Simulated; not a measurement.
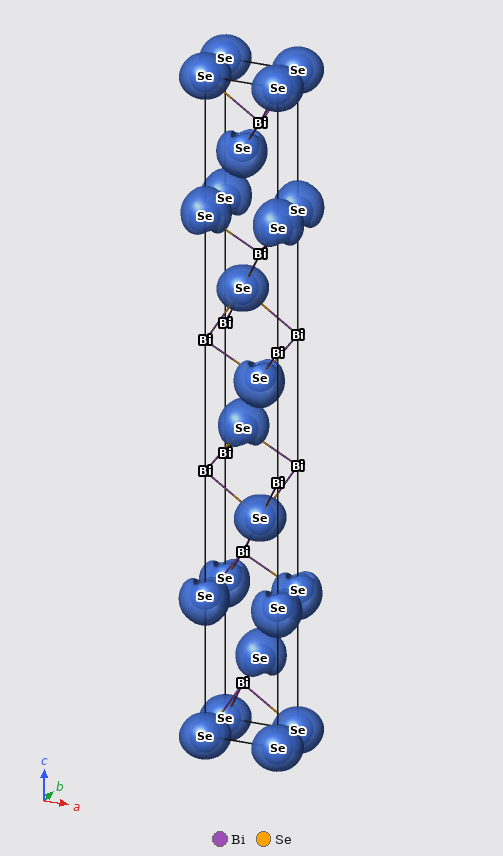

Bi2Se3. Isosurface of the electron localisation function at 0.75 (blue), seen slightly off an axis. Core shells and regions of very low density are left out. Sticks mark near contacts.

Space group R-3m.

These are results of an electronic-structure code, DFT PBE, plane waves, PAW, not measurements.

Core electrons are frozen (PAW), and the valence fields are smoothed inside the atomic spheres.

```cif
data_structure
_symmetry_space_group_name_H-M 'P 1'
_symmetry_Int_Tables_number 1
_cell_length_a 4.1430
_cell_length_b 4.1430
_cell_length_c 28.6360
_cell_angle_alpha 90.000
_cell_angle_beta 90.000
_cell_angle_gamma 120.000
_cell_volume 425.67
loop_
_atom_site_label
_atom_site_type_symbol
_atom_site_fract_x
_atom_site_fract_y
_atom_site_fract_z
_atom_site_occupancy
Bi1 Bi 0.33333 0.66667 0.06747 1
Bi2 Bi 0.00000 0.00000 0.40080 1
Bi3 Bi 0.66667 0.33333 0.73413 1
Bi4 Bi 0.33333 0.66667 0.26587 1
Bi5 Bi 0.00000 0.00000 0.59920 1
Bi6 Bi 0.66667 0.33333 0.93253 1
Se1 Se 0.00000 0.00000 0.00000 1
Se2 Se 0.66667 0.33333 0.33333 1
Se3 Se 0.33333 0.66667 0.66667 1
Se4 Se 0.00000 0.00000 0.21170 1
Se5 Se 0.66667 0.33333 0.54503 1
Se6 Se 0.33333 0.66667 0.87837 1
Se7 Se 0.66667 0.33333 0.12163 1
Se8 Se 0.33333 0.66667 0.45497 1
Se9 Se 0.00000 0.00000 0.78830 1
```

Question: Describe the localisation domains.

Answer: At this value the surface marks out nine regions wrapped around Se (the valence shell of each), counted in one cell of 15 atoms. Regions shared between cells count once. Along the contacts the grid gives the following. Bi–Se (2.85 Å): the ELF is about 0.45 at the midpoint and 0.35 at its lowest between the atoms. Bi–Se (3.07 Å): the ELF is about 0.30 at the midpoint.

The run behind this (5 atoms in its input) took 14 s on one thread of Arm Neoverse V2. The host was shared, so the time is rough. The program was a development build.
